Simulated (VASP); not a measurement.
# Al2O3 (Corundum): O into a neighbouring O vacancy

How hard is this move in Al2O3 (Corundum): O into a neighbouring O vacancy? Both ends are relaxed first, then a band of images between them. The start is a cell from a database of measured crystal structures.

Method: PBEsol; plane waves and PAW (Al, O), in VASP 6.6.1.

## Step 1: The host crystal

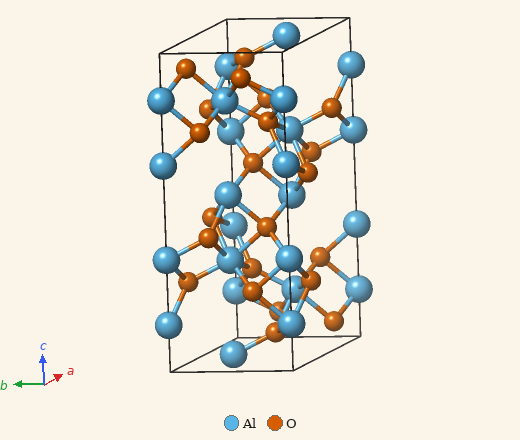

The cell as given, from a free direction (aluminium blue, oxygen orange). This picture shows the conventional cell, with its axes. Some periodic images of atoms are drawn too.

Coordinates:

```
Al O
1.0
     2.38025    1.37424    4.33187
    -2.38025    1.37424    4.33187
     0.00000   -2.74848    4.33187
Al O
4 6
Cartesian
  0.0000 0.0000 11.0743
  0.0000 0.0000 8.4191
  0.0000 0.0000 1.9213
  0.0000 0.0000 4.5765
  -1.6503 -0.1099 5.4148
  0.7300 1.4841 5.4148
  0.9203 -1.3742 5.4148
  1.6503 0.1099 7.5808
  -0.7300 -1.4841 7.5808
  -0.9203 1.3742 7.5808
```

## Step 2: Relax the host

First cell and atoms are relaxed at a raised cutoff, so that later runs start from this functional's own cell.

File INCAR:

```
SYSTEM = Al2O3
PREC = Normal
ENCUT = 520
EDIFF = 1E-05
NELM = 120
ISMEAR = 0
SIGMA = 0.1
LREAL = Auto
ALGO = Fast
GGA = PS
NBANDS = 34
LORBIT = 11
LWAVE = .FALSE.
LCHARG = .FALSE.
KPAR = 6
IBRION = 2
NSW = 40
ISIF = 3
EDIFFG = -0.03
POTIM = 0.4
```

File POSCAR:

```
Al2O3
1.0
    2.3802500000      1.3742379782      4.3318666667
   -2.3802500000      1.3742379782      4.3318666667
    0.0000000000     -2.7484759565      4.3318666667
Al O
4 6
Direct
    0.8521600000      0.8521600000      0.8521600000
    0.6478400000      0.6478400000      0.6478400000
    0.1478400000      0.1478400000      0.1478400000
    0.3521600000      0.3521600000      0.3521600000
    0.0566800000      0.7500000000      0.4433200000
    0.7500000000      0.4433200000      0.0566800000
    0.4433200000      0.0566800000      0.7500000000
    0.9433200000      0.2500000000      0.5566800000
    0.2500000000      0.5566800000      0.9433200000
    0.5566800000      0.9433200000      0.2500000000
```

File KPOINTS:

```
Automatic mesh
0
Gamma
4 4 4
0 0 0
```

Potentials, in the order of the species: Al and O (PBE family, release 64).

On the command line:

```console
mpirun -np 6 vasp_std
```

Log:

```text
[banner, memory and clock lines left out]
running    6 mpi-ranks, on    1 nodes
 distrk:  each k-point on    1 cores,    6 groups
 distr:  one band on    1 cores,    1 groups

 POSCAR found type information on POSCAR AlO
 POSCAR found :  2 types and      10 ions
|                                                                             |
|           W    W    AA    RRRRR   N    N  II  N    N   GGGG   !!!           |
|           W    W   A  A   R    R  NN   N  II  NN   N  G    G  !!!           |
|           W    W  A    A  R    R  N N  N  II  N N  N  G       !!!           |
|           W WW W  AAAAAA  RRRRR   N  N N  II  N  N N  G  GGG   !            |
|           WW  WW  A    A  R   R   N   NN  II  N   NN  G    G                |
|           W    W  A    A  R    R  N    N  II  N    N   GGGG   !!!           |
|                                                                             |
|     For optimal performance we recommend to set                             |
|       NCORE = 2 up to number-of-cores-per-socket                            |
|     NCORE specifies how many cores store one orbital (NPAR=cpu/NCORE).      |
|     This setting can greatly improve the performance of VASP for DFT.       |
|     The default, NCORE=1 might be grossly inefficient on modern             |
|     multi-core architectures or massively parallel machines. Do your        |
|     Unfortunately you need to use the default for GW and RPA                |
|     calculations (for HF NCORE is supported but not extensively tested      |
|     yet).                                                                   |
|                                                                             |

|                                                                             |
|               ----> ADVICE to this user running VASP <----                  |
|                                                                             |
|     You enforced a specific xc type in the INCAR file but a different       |
|     [... a line on the potential file left out ...]
|     I HOPE YOU KNOW WHAT YOU ARE DOING!                                     |
|                                                                             |

 LDA part: xc-table for (Slater+PW92), standard interpolation
 POSCAR, INCAR and KPOINTS ok, starting setup
 FFT: planning ... GRIDC
 FFT: planning ... GRID_SOFT
 FFT: planning ... GRID
 WAVECAR not read
 entering main loop
       N       E                     dE             d eps       ncg     rms          rms(c)
DAV:   1     0.223655751981E+03    0.22366E+03   -0.25310E+04   884   0.134E+03
DAV:   2    -0.732471120025E+02   -0.29690E+03   -0.28840E+03  1144   0.288E+02
DAV:   3    -0.858209569677E+02   -0.12574E+02   -0.12529E+02  1128   0.612E+01
DAV:   4    -0.859182822643E+02   -0.97325E-01   -0.97262E-01  1080   0.619E+00
DAV:   5    -0.859194560985E+02   -0.11738E-02   -0.11736E-02  1110   0.681E-01    0.165E+01
RMM:   6    -0.786333071241E+02    0.72861E+01   -0.24141E+01   884   0.233E+01    0.528E+00
RMM:   7    -0.786856535257E+02   -0.52346E-01   -0.20182E+00   884   0.634E+00    0.341E+00
RMM:   8    -0.786629805157E+02    0.22673E-01   -0.23046E-01   884   0.349E+00    0.582E-01
RMM:   9    -0.786555394579E+02    0.74411E-02   -0.33912E-02   884   0.924E-01    0.279E-01
RMM:  10    -0.786597882765E+02   -0.42488E-02   -0.40349E-02   884   0.968E-01    0.392E-01
RMM:  11    -0.786562662261E+02    0.35221E-02   -0.91242E-03   884   0.500E-01    0.778E-02
RMM:  12    -0.786563403879E+02   -0.74162E-04   -0.21547E-03   884   0.254E-01    0.351E-02
RMM:  13    -0.786563237344E+02    0.16654E-04   -0.10860E-04   871   0.617E-02    0.829E-03
RMM:  14    -0.786563284081E+02   -0.46737E-05   -0.36176E-05   722   0.302E-02
   1 F= -.78656328E+02 E0= -.78656328E+02  d E =-.786563E+02
 curvature:   0.00 expect dE= 0.000E+00 dE for cont linesearch  0.000E+00
 trial: gam= 0.00000 g(F)=  0.242E-02 g(S)=  0.909E-02 ort = 0.000E+00 (trialstep = 0.100E+01)
 search vector abs. value=  0.115E-01
 bond charge predicted
       N       E                     dE             d eps       ncg     rms          rms(c)
DAV:   1    -0.786860917403E+02   -0.29768E-01   -0.10348E+00  1128   0.655E+00    0.118E+00
RMM:   2    -0.786610698321E+02    0.25022E-01   -0.81921E-02   884   0.154E+00    0.281E-01
RMM:   3    -0.786608941295E+02    0.17570E-03   -0.10576E-02   884   0.552E-01    0.824E-02
RMM:   4    -0.786606735954E+02    0.22053E-03   -0.11316E-03   884   0.212E-01    0.483E-02
RMM:   5    -0.786606370565E+02    0.36539E-04   -0.12189E-04   884   0.653E-02    0.196E-02
RMM:   6    -0.786606603074E+02   -0.23251E-04   -0.25914E-04   884   0.804E-02    0.324E-02
RMM:   7    -0.786606355482E+02    0.24759E-04   -0.56808E-05   809   0.389E-02    0.116E-02
RMM:   8    -0.786606342551E+02    0.12931E-05   -0.13034E-05   571   0.192E-02
   2 F= -.78660634E+02 E0= -.78660634E+02  d E =-.430585E-02
[...]
3 F= -.78661031E+02 E0= -.78661031E+02  d E =-.470241E-02
[...]
4 F= -.78661028E+02 E0= -.78661028E+02  d E =-.469975E-02
 curvature:  -0.39 expect dE=-0.109E-03 dE for cont linesearch -0.118E-05
 ZBRENT: accuracy reached
 trial: gam= 0.00814 g(F)=  0.233E-03 g(S)=  0.479E-04 ort = 0.188E-03 (trialstep = 0.953E+00)
 search vector abs. value=  0.285E-03
 bond charge predicted
       N       E                     dE             d eps       ncg     rms          rms(c)
DAV:   1    -0.786611754582E+02   -0.14540E-03   -0.50129E-02   916   0.137E+00    0.727E-02
RMM:   2    -0.786611708704E+02    0.45878E-05   -0.11788E-03   884   0.202E-01    0.248E-02
RMM:   3    -0.786611653205E+02    0.55499E-05   -0.11330E-04   884   0.643E-02    0.102E-02
RMM:   4    -0.786611628175E+02    0.25031E-05   -0.10495E-05   571   0.202E-02
   5 F= -.78661163E+02 E0= -.78661163E+02  d E =-.134658E-03
 trial-energy change:   -0.000135  1 .order   -0.000145   -0.000269   -0.000021
 step:   1.0334(harm=  1.0334)  dis= 0.00130  next Energy=   -78.661174 (dE=-0.146E-03)
 reached required accuracy - stopping structural energy minimisation
```

It took 13 s on 6 MPI ranks of Intel Xeon 6975P-C (Granite Rapids), shared host; peak memory 1.1 GiB.

Lines that name or quote the potential files are left out of all logs, and their timing lines are given in words.

Parts of OUTCAR (step 2):

```text
ion  position               nearest neighbor table
   1  0.852  0.852  0.852-   8 1.85   9 1.85  10 1.85   6 1.97   7 1.97   5 1.97   2 2.66   3 2.79
                             3 2.79   3 2.79   2 3.22   2 3.22   2 3.22
   2  0.648  0.648  0.648-   9 1.85   8 1.85  10 1.85   5 1.97   7 1.97   6 1.97   1 2.66   4 2.79
                             4 2.79   4 2.79   1 3.22   1 3.22   1 3.22
   3  0.148  0.148  0.148-   5 1.85   6 1.85   7 1.85   9 1.97  10 1.97   8 1.97   4 2.66   1 2.79
                             1 2.79   1 2.79   4 3.22   4 3.22   4 3.22
   4  0.352  0.352  0.352-   6 1.85   5 1.85   7 1.85   8 1.97  10 1.97   9 1.97   3 2.66   2 2.79
                             2 2.79   2 2.79   3 3.22   3 3.22   3 3.22
   5  0.057  0.750  0.443-   3 1.85   4 1.85   2 1.97   1 1.97
   6  0.750  0.443  0.057-   4 1.85   3 1.85   1 1.97   2 1.97
   7  0.443  0.057  0.750-   3 1.85   4 1.85   1 1.97   2 1.97
   8  0.943  0.250  0.557-   1 1.85   2 1.85   4 1.97   3 1.97
   9  0.250  0.557  0.943-   2 1.85   1 1.85   3 1.97   4 1.97
  10  0.557  0.943  0.250-   1 1.85   2 1.85   3 1.97   4 1.97

  LATTYP: Found a trigonal (rhomboedric) cell.
 ALAT       =     5.1302230849
 COS(alpha) =     0.5694707703

 Subroutine GETGRP returns: Found 12 space group operations
 (whereof  6 operations were pure point group operations)

The static configuration has the point symmetry S_6 .
 The point group associated with its full space group is D_3d.

 Found     13 irreducible k-points:

   k-points           NKPTS =     13   k-points in BZ     NKDIM =     13   number of bands    NBANDS=     34

   dimension x,y,z NGX =    30 NGY =   30 NGZ =   30
   dimension x,y,z NGXF=    60 NGYF=   60 NGZF=   60

   ENCUT  =  520.0 eV  38.22 Ry    6.18 a.u.   9.54  9.54  9.54*2*pi/ulx,y,z

   NELECT =      48.0000    total number of electrons

 k-points in reciprocal lattice and weights: Automatic mesh
   0.00000000  0.00000000  0.00000000       0.016
   0.25000000  0.00000000 -0.00000000       0.094
   0.50000000  0.00000000 -0.00000000       0.047
   0.25000000  0.25000000 -0.00000000       0.094
   0.50000000  0.25000000  0.00000000       0.188
  -0.25000000  0.25000000  0.00000000       0.094
   0.50000000  0.50000000 -0.00000000       0.047
   0.25000000  0.25000000  0.25000000       0.031
   0.50000000  0.25000000  0.25000000       0.094
  -0.25000000  0.25000000  0.25000000       0.094
   0.50000000  0.50000000  0.25000000       0.094
  -0.25000000  0.50000000  0.25000000       0.094
   0.50000000  0.50000000  0.50000000       0.016

 average (electrostatic) potential at core
       1 -71.2196       2 -71.2196       3 -71.2196       4 -71.2196       5 -67.0970
       6 -67.0970       7 -67.0970       8 -67.0970       9 -67.0970      10 -67.0970

 E-fermi :   6.4527

 k-point     1 :       0.0000    0.0000    0.0000
  band No.  band energies     occupation
    ...
     20       5.4556      2.00000
     21       5.4556      2.00000
     22       5.9119      2.00000
     23       5.9119      2.00000
     24       5.9508      2.00000
     25      11.9893      0.00000
     26      14.8560      0.00000
     27      16.5425      0.00000
     28      17.2921      0.00000
     29      17.2921      0.00000
    ...

 k-point     2 :       0.2500    0.0000   -0.0000
  band No.  band energies     occupation
    ...
     20       4.6415      2.00000
     21       5.1821      2.00000
     22       5.5060      2.00000
     23       5.8031      2.00000
     24       5.8422      2.00000
     25      13.2495      0.00000
     26      15.8351      0.00000
     27      15.8589      0.00000
     28      16.4995      0.00000
     29      16.7292      0.00000
    ...

 k-point     3 :       0.5000    0.0000   -0.0000
  band No.  band energies     occupation
    ...
     20       4.6333      2.00000
     21       5.0464      2.00000
     22       5.0464      2.00000
     23       5.6822      2.00000
     24       5.6822      2.00000
     25      15.2087      0.00000
     26      15.2087      0.00000
     27      15.4261      0.00000
     28      15.4261      0.00000
     29      17.4910      0.00000
    ...

  Total        0.0377502      0.0377502      0.0002589      0.0000000     -0.0000000     -0.0000000
  in kB        0.7063939      0.7063939      0.0048455      0.0000000     -0.0000000     -0.0000000
  external PRESSURE =       0.4725445 kB  Pullay stress =       0.0000000 kB

  energy-cutoff  :      520.00
  volume of cell :       85.62
      direct lattice vectors                 reciprocal lattice vectors
     2.387009227  1.378140420  4.337942329     0.209467142  0.120935911  0.076841347
    -2.387009227  1.378140420  4.337942329    -0.209467142  0.120935911  0.076841347
     0.000000000 -2.756280840  4.337942329     0.000000000 -0.241871821  0.076841347

 POSITION                                       TOTAL-FORCE (eV/Angst)
 -----------------------------------------------------------------------------------
      0.00000     -0.00000     11.08847         0.000000     -0.000000      0.005356
      0.00000     -0.00000      8.43227         0.000000      0.000000     -0.005356
      0.00000     -0.00000      1.92536         0.000000      0.000000     -0.005356
      0.00000     -0.00000      4.58155         0.000000     -0.000000      0.005356
     -1.65697     -0.11368      5.42243        -0.002155     -0.003733      0.000000
      0.73004      1.49182      5.42243        -0.002155      0.003733     -0.000000
      0.92693     -1.37814      5.42243         0.004310     -0.000000      0.000000
      1.65697      0.11368      7.59140         0.002155      0.003733     -0.000000
     -0.73004     -1.49182      7.59140         0.002155     -0.003733      0.000000
     -0.92693      1.37814      7.59140        -0.004310     -0.000000      0.000000
 -----------------------------------------------------------------------------------
    total drift:                                0.000000      0.000000     -0.000000

  FREE ENERGIE OF THE ION-ELECTRON SYSTEM (eV)
  ---------------------------------------------------
  free  energy   TOTEN  =       -78.6611628175 eV

  energy  without entropy=      -78.6611628175  energy(sigma->0) =      -78.66116282

 reached required accuracy - stopping structural energy minimisation

 total charge
# of ion       s       p       d       tot
------------------------------------------
    1        0.312   0.402   0.000   0.714
    2        0.312   0.402   0.000   0.714
    3        0.312   0.402   0.000   0.714
    4        0.312   0.402   0.000   0.714
    5        1.543   3.622   0.000   5.164
    6        1.543   3.622   0.000   5.164
    7        1.543   3.622   0.000   5.164
    8        1.543   3.622   0.000   5.164
    9        1.543   3.622   0.000   5.164
   10        1.543   3.622   0.000   5.164
--------------------------------------------------
tot         10.505  23.338   0.000  33.842

[... 3 further parts left out ...]
```

The gap is read on the k-mesh alone, so it is an upper bound where the band edges lie off the mesh. The PAW data sets were made with PBE, which is usual practice but a small mismatch for other functionals. The run keeps the 12 symmetry operations of its start, so it cannot find a distortion of lower symmetry.

Relaxation path:

| step | energy less that of the first step (eV) | largest force (eV/Å) | pressure (GPa) | volume (Å³) |
| --- | --- | --- | --- | --- |
| 1 | 0.0000 | 0.0954 | 1.63 | 85.02 |
| 2 | -0.0043 | 0.0119 | -0.75 | 85.87 |
| 3 | -0.0047 | 0.0302 | -0.16 | 85.68 |
| 4 | -0.0047 | 0.0317 | -0.11 | 85.67 |
| 5 | -0.0048 | 0.0054 | 0.05 | 85.62 |

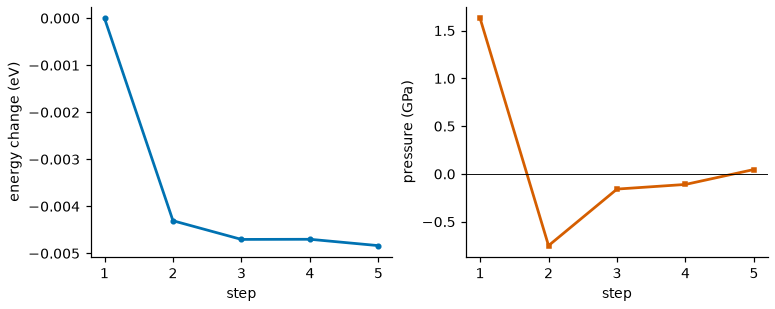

Energy and pressure along the relaxation.

| conventional cell, symmetrised | before | after | change |
| --- | --- | --- | --- |
| a (Å) | 4.760 | 4.774 | +0.3 % |
| b (Å) | 4.760 | 4.774 | +0.3 % |
| c (Å) | 12.996 | 13.014 | +0.1 % |
| volume (Å³/atom) | 8.50 | 8.56 | +0.7 % |

Final coordinates:

```xyz
10
Lattice="2.3870 1.3781 4.3379 -2.3870 1.3781 4.3379 0.0000 -2.7563 4.3379" Properties=species:S:1:pos:R:3 pbc="T T T"
Al    0.0000    0.0000   11.0885
Al    0.0000    0.0000    8.4323
Al    0.0000    0.0000    1.9254
Al    0.0000    0.0000    4.5816
O    -1.6570   -0.1137    5.4224
O     0.7300    1.4918    5.4224
O     0.9269   -1.3781    5.4224
O     1.6570    0.1137    7.5914
O    -0.7300   -1.4918    7.5914
O    -0.9269    1.3781    7.5914
```

A gap read on the k-mesh alone can miss the band edges.

This step gave:

| Property | Result |
| --- | --- |
| electronic cycles | 33 |
| electrons | 48 |
| free energy (TOTEN) | -78.6612 eV |
| Fermi energy | 6.453 eV |
| metallic | no |
| gap on the k-mesh | 6.038 eV |
| least direct gap on the k-mesh | 6.038 eV |

The run ended after 5 ionic steps, 0.005 eV below its first step, once forces and stress met EDIFFG = -0.03.

(Part 1 of 6 ends here.)

[Lines on the potential files, build, host, timing and source positions are cut from VASP's logs without a mark.]

[Logs are printed without paths, hosts, clocks, repeated set-up lines and the standing remarks that a program may print on its own settings, such as how far it seeks lower states.]

[Hosts, paths, dates, database ids (printed as entryN), source tags and the programs' standing remarks are cut or masked in the printed files.]

[Runs that stopped without an error message from VASP are left out.]
